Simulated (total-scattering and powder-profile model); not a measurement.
# Lines and peaks in the powder pattern of BiClO

BiClO, tetragonal, space group P4/nmm (No. 129); a = 3.886 Å and c = 7.349 Å. The scan is simulated, not measured: kinematic lines for Cu Kα₁ and Kα₂ radiation, an instrument's peak width, crystallites of 60 nm, a background and counting noise; each point is the mean of nine steps.

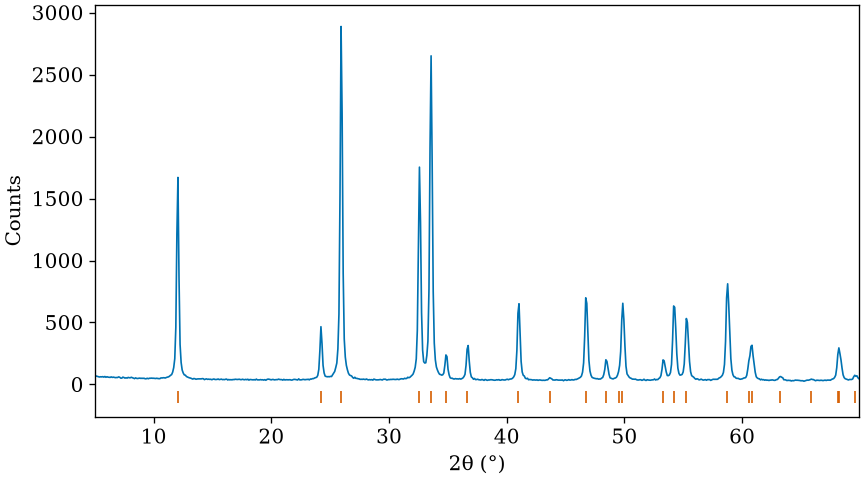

The ticks mark the lines that reach 0.4 % of the strongest. Of the 19 that reach 3 % of the strongest, 17 form maxima of their own and two merge with neighbours. The highest peak, at 25.94°, is (101) with d = 3.435 Å. Kα₂ sets a second peak of half the height beside each line, 0.19° higher for (220) at 68.2°, where a line is 0.24° wide, so that the two merge.
